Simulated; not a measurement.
# Single-point calculation, with input and output: TiH$_{3}$Br

TiH$_{3}$Br (5 atoms in the cell), computed with DFT PBE, scalar-relativistic, plane waves, PAW, spin-polarised.

The structure was made by a generator, so it may or may not be a known phase. Figures and captions count atoms from 1; the log counts them from 0 in places.

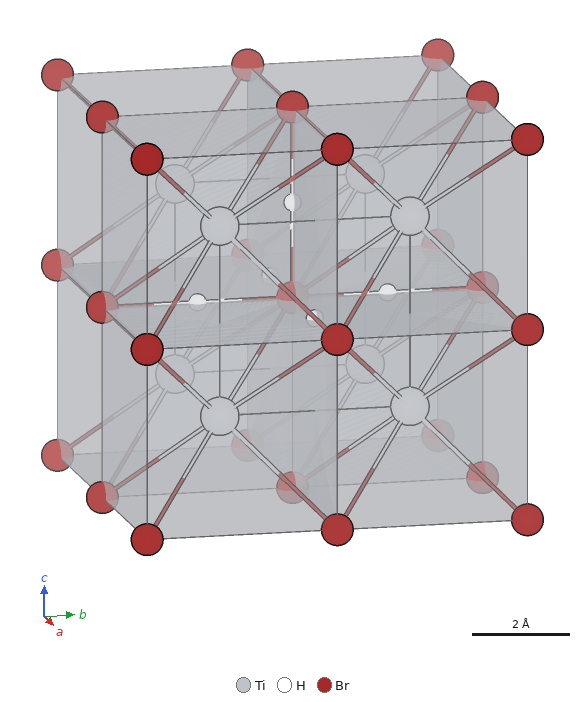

*The structure (polyhedral view of the cell of the calculation, seen slightly off an axis; polyhedra are completed across the faces of the cell).*

### Summary

```tsv
quantity	value
outcome	converged
space group (tolerance 0.01 Å)	P4mm (99)
electrons treated	22
free energy	−5323.4000 eV
Fermi energy	6.742 eV
gap on the k-point mesh	none (metallic)
net moment of the cell	1.89 μB
integrated absolute moment	2.19 μB
pressure	−2.52 GPa
largest force (length of the vector)	0.139 eV/Å
hardware	1 thread of Intel Xeon (Sapphire Rapids), 128 GiB of memory available, shared host
wall time	10 s
peak memory	0.4 GiB
```

### The input
```yaml
crystal:
  lattice:
    - [4.0426106, 0.0, 0.0]
    - [0.0, 4.0426106, 0.0]
    - [0.0, 0.0, 4.0366788]
  atoms:
    - { symbol: Ti, position: [0.0, 0.0, 0.99675798], spin: 1.0 }
    - { symbol: H, position: [0.5, 0.0, 0.485365] }
    - { symbol: H, position: [0.5, 0.5, 0.98504198] }
    - { symbol: H, position: [0.0, 0.5, 0.485365] }
    - { symbol: Br, position: [0.5, 0.5, 0.48506999] }
basis:
  ecutwfc: 420
kpoints:
  mp_grid: { grid: [4, 4, 4] }
hamiltonian:
  xc: pbe
scf:
  occupations: { method: gaussian, width: 0.1 }
  lower_state_search: "off"
output:
  forces: true
  stress: true
  eigenvalues: true
  populations: true
magnetization:
  spin_polarized: true
```

Launched with:
```bash
dft run input.yaml --threads 1 --pin off --max-ram 2560MiB --backend cpu --events-out ev --progress --plain --runs-dir out
```

### The program's output
```
Engine: dft, x86_64-unknown-linux-gnu
Pseudopotentials: kind: paw
Pseudopotential: Ti, paw, valence charge 12, recommended cutoff 420 eV (normal), Ti.paw
Pseudopotential: H, paw, valence charge 1, recommended cutoff 420 eV (normal), H.paw
Pseudopotential: Br, paw, valence charge 7, recommended cutoff 420 eV (normal), Br.paw
Functional definition: PBE
  parameter kappa = 0.804
  parameter beta = 0.06672455060314922
  exchange = pbe_x(kappa = kappa, mu = beta*pi^2/3)
  correlation = pbe_c(beta = beta)
Crystal: 5 atoms, lattice volume = 65.970 Å³
Basis set: ecut = 420 eV, 1309 PW (Γ), exchange–correlation on 60×60×54 points (8 copies of the dense FFT grid, shifted against one another)
Bands: 17, of which v1, the nominal top of the filled ones, is band 11 counted from 1 (10 counted from 0)
Symmetry: 8 space group operations
Space group: P4mm (ITA 99), of the structure as read, at distance tolerance 4.0e-5 Å
Magnetic group: BNS 99.163 (UNI 823), of the structure as read, at distance tolerance 4.0e-5 Å
k-points: 18 of 64 (time reversal used)
Non-local potential: Ti, projectors of the file, l = 0: 3, l = 1: 2, l = 2: 3, l = 3: 1
Non-local potential: H, projectors of the file, l = 0: 2, l = 1: 1
Non-local potential: Br, projectors of the file, l = 0: 2, l = 1: 2, l = 2: 2
PAW form: soft (Blöchl's): semilocal exchange-correlation on the pseudo side does not see the compensation charge
PAW one-centre angular grid: Ti, 590 points (default); XC on 64 Gauss nodes
PAW one-centre angular grid: H, 110 points (default); XC on 64 Gauss nodes
PAW one-centre angular grid: Br, 110 points (default); XC on 64 Gauss nodes
Initial density: superposition of atomic densities (chi_scale 0.1, normalization cell, long waves kept (reshape's long-wave potential 0.00 eV rms))
Starting moments: Σ|m| = 1 μB on 1 of 5 sites
Initial wavefunctions: pseudopotential atomic-orbital guess
Functional: x = pbe(κ = 0.804, μ = 0.2195149727645171), c = pbe(β = 0.06672455060314922)
SCF iter   1: F=—  HF=-5330.227696 eV  |F-HF|=—  |Δ(HF+E_count)|=         —  Δρ=1.76e-1 (↑1.76e-1 ↓4.95e-2)  dr2=5.65e1  dr2_m=3.31e0  M=3.425 μB ∫|m|=3.480 μB  β_m=1.00  ethr=3.10e-3  ⟨swp⟩=5.6  Hψ=2827  notcnv=0
preconditioner: auto → Kerker (q_TF=auto, 2.272 Å⁻¹)  [metal: Δε(μ)=0.015 eV  Ē_g=5.961 eV  σ=0.100 eV  W_gap=0.08  n_scr=18 (ndim 8)  ℏωp=17.1 eV  f_vac=0.000  D(μ)=7.85/eV (n_scr^D=92)]
spin=Collinear: Kerker preconditioning applied to the charge; magnetization (m = ρ↑ − ρ↓) channel mixes plain (no charge-response kernel on spin).
SCF iter   2: F=—  HF=-5323.415191 eV  |F-HF|=—  |Δ(HF+E_count)|=    6.81e0  Δρ=6.61e-2 (↑6.61e-2 ↓3.04e-2)  dr2=1.69e0  dr2_m=1.17e0  M=1.888 μB ∫|m|=2.106 μB  β_m=0.30  ethr=3.10e-3  ⟨swp⟩=3.1  Hψ=1678  notcnv=0  defer=17
SCF iter   3: F=—  HF=-5323.399674 eV  |F-HF|=—  |Δ(HF+E_count)|=   1.55e-2  Δρ=2.22e-2 (↑2.00e-2 ↓2.22e-2)  dr2=1.33e0  dr2_m=1.46e-1  M=2.600 μB ∫|m|=2.632 μB  β_m=1.00  ethr=3.10e-3  ⟨swp⟩=3.0  Hψ=1350  notcnv=0  defer=19
SCF iter   4: F=—  HF=-5323.802636 eV  |F-HF|=—  |Δ(HF+E_count)|=   4.03e-1  Δρ=7.10e-2 (↑7.10e-2 ↓2.30e-2)  dr2=7.70e0  dr2_m=8.03e-1  M=1.037 μB ∫|m|=1.516 μB  β_m=0.30  ethr=3.10e-3  ⟨swp⟩=2.3  Hψ=1270  notcnv=0  defer=18
SCF iter   5: F=—  HF=-5323.411733 eV  |F-HF|=—  |Δ(HF+E_count)|=   3.91e-1  Δρ=1.80e-2 (↑1.80e-2 ↓7.50e-3)  dr2=5.11e-1  dr2_m=5.06e-2  M=1.635 μB ∫|m|=1.973 μB  β_m=1.00  ethr=3.10e-3  ⟨swp⟩=2.2  Hψ=1005  notcnv=0  defer=22
SCF iter   6: F=—  HF=-5323.430816 eV  |F-HF|=—  |Δ(HF+E_count)|=   1.91e-2  Δρ=2.45e-2 (↑2.45e-2 ↓6.53e-3)  dr2=6.87e-1  dr2_m=1.14e-1  M=2.138 μB ∫|m|=2.335 μB  β_m=1.00  ethr=2.32e-3  ⟨swp⟩=2.1  Hψ=859  notcnv=0  defer=26
SCF iter   7: F=—  HF=-5323.394618 eV  |F-HF|=—  |Δ(HF+E_count)|=   3.62e-2  Δρ=5.10e-3 (↑4.21e-3 ↓5.10e-3)  dr2=1.15e-1  dr2_m=6.89e-4  M=2.154 μB ∫|m|=2.315 μB  β_m=1.00  ethr=2.32e-3  ⟨swp⟩=2.0  Hψ=911  notcnv=0  defer=23
SCF iter   8: F=—  HF=-5323.397324 eV  |F-HF|=—  |Δ(HF+E_count)|=   2.71e-3  Δρ=3.12e-3 (↑2.60e-3 ↓3.12e-3)  dr2=4.11e-2  dr2_m=2.01e-4  M=2.142 μB ∫|m|=2.300 μB  β_m=0.30  ethr=5.22e-4  ⟨swp⟩=1.0  Hψ=615  notcnv=0  defer=25
Mixer restart at iter 8: flushing history
spin-set hold released at iteration 8 (site moments contracting): the magnetisation degrees of freedom join the quasi-Newton model from the next iteration; the mixer history was flushed
SCF iter   9: F=—  HF=-5323.398957 eV  |F-HF|=—  |Δ(HF+E_count)|=   1.63e-3  Δρ=7.15e-3 (↑7.15e-3 ↓2.62e-3)  dr2=3.63e-2  dr2_m=1.25e-2  M=1.950 μB ∫|m|=2.190 μB  β_m=0.21  ethr=1.87e-4  ⟨swp⟩=2.0  Hψ=751  notcnv=0  defer=25
SCF iter  10: F=—  HF=-5323.397407 eV  |F-HF|=—  |Δ(HF+E_count)|=   1.55e-3  Δρ=2.62e-3 (↑2.62e-3 ↓1.96e-3)  dr2=4.88e-4  dr2_m=2.94e-3  M=2.032 μB ∫|m|=2.237 μB  β_m=0.23  ethr=1.65e-4  ⟨swp⟩=1.0  Hψ=621  notcnv=0  defer=25
SCF iter  11: F=—  HF=-5323.398637 eV  |F-HF|=—  |Δ(HF+E_count)|=   1.23e-3  Δρ=1.87e-3 (↑1.87e-3 ↓1.36e-3)  dr2=2.73e-4  dr2_m=1.48e-3  M=2.012 μB ∫|m|=2.230 μB  β_m=0.59  ethr=2.22e-6  ⟨swp⟩=2.6  Hψ=915  notcnv=0  defer=25
SCF iter  12: F=—  HF=-5323.399732 eV  |F-HF|=—  |Δ(HF+E_count)|=   1.10e-3  Δρ=7.61e-4 (↑7.61e-4 ↓4.08e-4)  dr2=2.85e-4  dr2_m=1.89e-4  M=1.955 μB ∫|m|=2.208 μB  β_m=0.87  ethr=1.24e-6  ⟨swp⟩=2.0  Hψ=957  notcnv=0  defer=25
SCF iter  13: F=—  HF=-5323.399915 eV  |F-HF|=—  |Δ(HF+E_count)|=   1.83e-4  Δρ=8.10e-5 (↑7.73e-5 ↓8.10e-5)  dr2=3.53e-6  dr2_m=2.29e-6  M=1.913 μB ∫|m|=2.194 μB  β_m=0.93  ethr=1.24e-6  ⟨swp⟩=2.5  Hψ=961  notcnv=0  defer=24
SCF iter  14: F=—  HF=-5323.399949 eV  |F-HF|=—  |Δ(HF+E_count)|=   3.41e-5  Δρ=3.74e-5 (↑3.74e-5 ↓2.29e-5)  dr2=1.47e-6  dr2_m=2.77e-7  M=1.895 μB ∫|m|=2.187 μB  β_m=0.97  ethr=1.60e-8  ⟨swp⟩=2.1  Hψ=1033  notcnv=0  defer=23
SCF iter  15: F=—  HF=-5323.399950 eV  |F-HF|=—  |Δ(HF+E_count)|=   1.10e-6  Δρ=2.99e-5 (↑2.99e-5 ↓9.36e-6)  dr2=1.26e-6  dr2_m=1.23e-7  M=1.892 μB ∫|m|=2.186 μB  β_m=0.91  ethr=6.69e-9  ⟨swp⟩=2.4  Hψ=890  notcnv=0  defer=23
iter 16 did not close the SCF: its close was put off for a magnetic moment that had not settled (scf_convergence_deferred on its scf_iter line)
SCF iter  16: F=-5323.399950 eV  HF=-5323.399950 eV  |F-HF|=2.56e-9  |Δ(HF+E_count)|=   3.30e-8  Δρ=4.41e-6 (↑4.41e-6 ↓2.65e-6)  dr2=1.22e-8  dr2_m=4.92e-9  M=1.892 μB ∫|m|=2.186 μB  β_m=0.95  ethr=4.55e-10  ⟨swp⟩=6.3  Hψ=2489  notcnv=0
iter 17 met the thresholds in force, and the SCF goes on: an eigenvalue changes by 0.53 meV, over its tolerance of 0.50 meV (output.eigenvalues, Limitations)
SCF iter  17: F=-5323.399950 eV  HF=-5323.399950 eV  |F-HF|=6.25e-9  |Δ(HF+E_count)|=   1.79e-8  Δρ=4.04e-6 (↑4.04e-6 ↓1.19e-6)  dr2=1.07e-8  dr2_m=3.67e-9  M=1.892 μB ∫|m|=2.187 μB  β_m=0.98  ethr=5.54e-11  ⟨swp⟩=1.8  Hψ=1787  notcnv=0
SCF iter  18: F=-5323.399950 eV  HF=-5323.399950 eV  |F-HF|=9.46e-11  |Δ(HF+E_count)|=   5.46e-9  Δρ=1.91e-6 (↑1.91e-6 ↓1.20e-6)  dr2=2.02e-9  dr2_m=9.04e-10  M=1.892 μB ∫|m|=2.187 μB  ethr=4.86e-11  ⟨swp⟩=2.0  Hψ=1699  notcnv=0
SCF 1 converged in 18 iterations: F = -5323.399950 eV  dr2 = 2.02e-9
  greatest PAW one-centre occupation: 0.999 electrons in one spin orbital (limit 2), on the Ti atom at site 0 (counted from 0), in its partial waves of l = 0
```

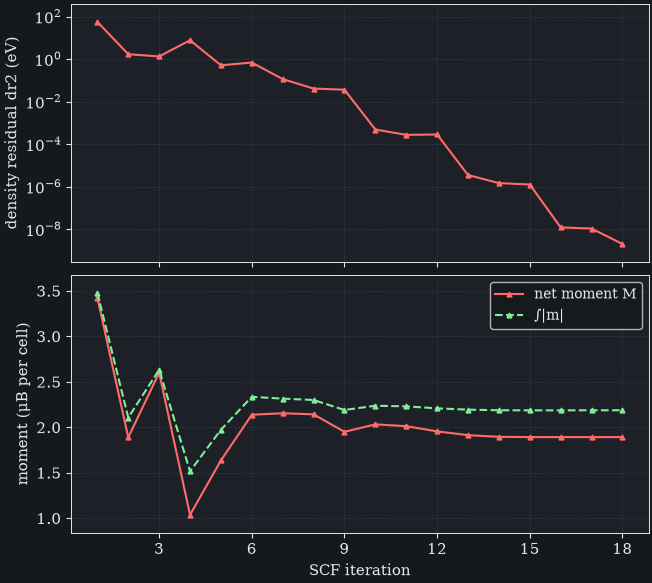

*Convergence of the self-consistent field: density residual dr2 and magnetic moment against the SCF iteration.*

The residual comes down, with one marked jump up, by a factor of about 6, at step 4. The net moment goes from 3.4 to 1.9 μB per cell, with excursions between 1.0 and 3.4 on the way.

```
SCF converged after 18 iterations
an eigenvalue changed by more than its tolerance at an iteration that met the thresholds in force, so the SCF went on 1 time: the last check found none over its tolerance
Magnetization: 1.8923 μB (11.9461 up, 10.0539 down)
Absolute magnetization: 2.1865 μB (∫|ρ↑−ρ↓|, with the PAW one-centre terms)
Spin contamination: 0.1583 ħ² per cell (⟨S²⟩ above its minimum at these occupations)
Per-site moments (μB) at R_I (Å): [(1.5293767507286078, 1.1649629583851144), (-0.034641197187614076, 0.8337885809551099), (-0.027422539214703775, 0.8325183622085599), (-0.03464119718761391, 0.8337885809551099), (-0.03555941885559967, 0.8325183622085599)]
Free energy (F): -5323.399950 eV
Harris-Foulkes:  -5323.399950 eV  (|F-HF|=9.46e-11)
Internal energy: -5323.361057 eV  (E = F + TS)
E sigma→0 (E₀):  -5323.380504 eV
Entropy (-TS):   -0.038893 eV (-7.779 meV/atom)
Fermi energy:    6.741855 eV
--- Per-component energies (eV) ---
  E_band       = -251.222952
  E_kinetic    = 437.067957
  E_local      = -1361.897358  (includes V_loc(G=0)·N_el)
  E_nonlocal   = 88.766049
  E_hartree    = 512.194280
  E_xc         = -382.012402
  E_vxc        = -251.704583  (∫ρ·V_xc dr)
  E_paw        = -3298.486351  (= ΣΔE_a)
  E_vpaw       = -187.841911  (= ΣTr[D̂ρ^β])
  E_aug_tail   = -0.002518  (compensation charges beyond the density's cutoff)
  E_ewald      = -1318.990714
  E_smearing   = -0.038893  (= −TS)
  E_closure    = 0.000000  (closes the sum)
  Σ components = -5323.399950   (vs F -5323.399950, Δ=0.00e0)
--- Forces (eV/Å), atoms counted from 1 ---
  atom   1  Ti     0.00000000     0.00000000     0.13866890
  atom   2  H     -0.00000000     0.00000000    -0.08075578
  atom   3  H     -0.00000000     0.00000000    -0.00246123
  atom   4  H     -0.00000000     0.00000000    -0.08075578
  atom   5  Br    -0.00000000     0.00000000     0.02530502
  max |Σ_I F_I| component: 1.14e-6 eV/Å
--- Stress (GPa, compression-positive) ---
       -2.334097      -0.000000       0.000000
       -0.000000      -2.334097      -0.000000
        0.000000      -0.000000      -2.902969
  P = ⅓ Tr σ = -2.5237 GPa (-25.237 kbar)
--- Band table (eV; the first three rows and the last of 36) ---
  k-point 0 ↑: bands = ["-51.3262", "-27.6132", "-27.6120", "-27.6120", "-11.0686", "1.6520", "1.6573", "1.6573", "2.2984", "3.0463", "3.0625", "6.8570", "6.8682", "6.8682", "7.1204", "7.1468", "11.9249"]
  k-point 1 ↑: bands = ["-51.3260", "-27.6182", "-27.6116", "-27.6116", "-10.9394", "-0.7990", "1.7129", "1.7129", "2.9648", "3.3512", "5.8590", "6.6296", "6.8907", "6.8907", "6.8917", "7.7806", "9.7822"]
  k-point 2 ↑: bands = ["-51.3258", "-27.6233", "-27.6112", "-27.6112", "-10.8000", "-1.9044", "1.7692", "1.7692", "3.5031", "3.7514", "6.0065", "6.8081", "6.9271", "6.9437", "6.9437", "8.0872", "10.4890"]
  k-point 17 ↓: bands = ["-49.8392", "-26.1356", "-26.1312", "-26.1312", "-10.3688", "-1.3169", "-1.2983", "-1.2983", "7.8129", "7.8129", "7.8187", "8.4029", "8.4029", "8.4150", "8.6570", "8.6642", "10.4708"]
--- Löwdin populations: 5 sites ---
  site symbol       q [e]    m [muB]
     0     Ti     11.5540     2.0308
     1      H      1.1637    -0.0561
     2      H      1.1589    -0.0465
     3      H      1.1637    -0.0561
     4     Br      6.7147    -0.0495
  spilling = 0.011134 (of n_electrons = 22.000000)
```

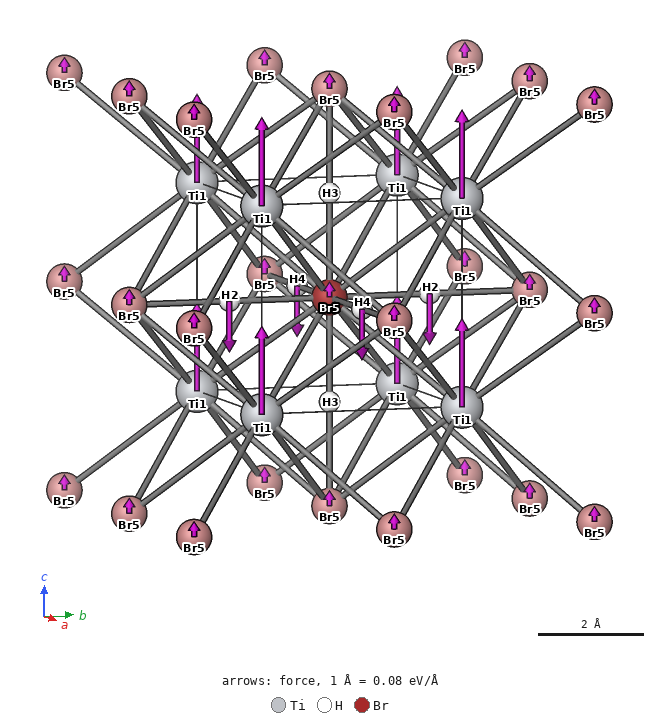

*Forces on the atoms as pink arrows (ball-and-stick view of the cell of the calculation, seen slightly off an axis; neighbours outside the cell are drawn fainter; atoms are numbered from 1 in the order of the input); the smallest are left out.*

The largest act on Ti1 (0.14 eV/Å); H2, H4 (0.08 eV/Å). The geometry is not a stationary point of this energy.

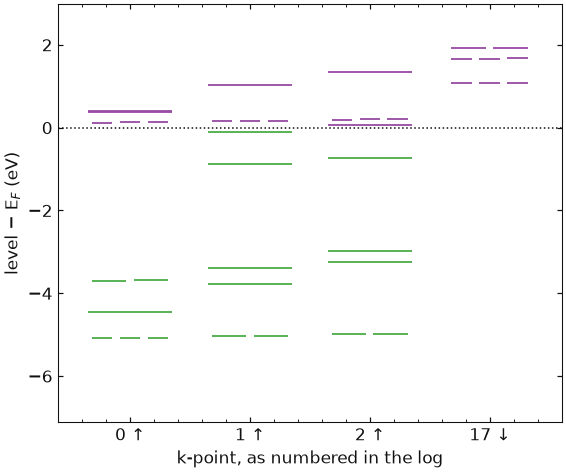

*Kohn–Sham levels near the Fermi level (dotted) at the few k-points that the log prints; levels within 0.02 eV of each other stand side by side.*

The system is metallic on the full mesh.
